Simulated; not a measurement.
# Which axis? Three views of Ga₅CuSe₈

Ga₅CuSe₈, tetragonal, space group P4̄2m (No. 111), a = 5.428 Å and c = 11.038 Å. The picture shows the structure after relaxing cell and atoms with PBEsol.

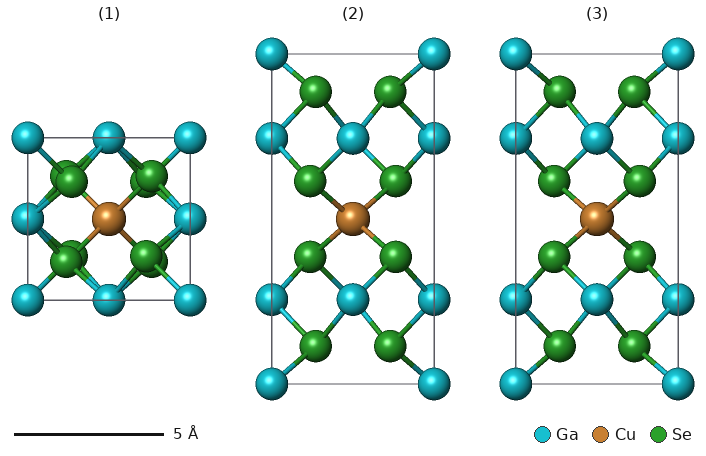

**Which panel looks down c?** Panel (1). Down c the outline of a tetragonal cell is a square, 5.43 Å on a side. The other two show rectangles of 5.43 by 11.04 Å.

Atoms that lie behind one another merge in such a view: the 25 balls drawn show at 19 places down a, 19 places down b and 17 places down c.

Whether Ga₅CuSe₈ takes this structure at room conditions isn't tested here.

Measured cost: 75 s on 4 threads of Intel Xeon Platinum 8259CL at 2.50GHz (Skylake/Cascade Lake), shared host (cell relaxation, PBEsol, Ga5CuSe8, 14 atoms, k-mesh 5×5×3, cutoff 420 eV).
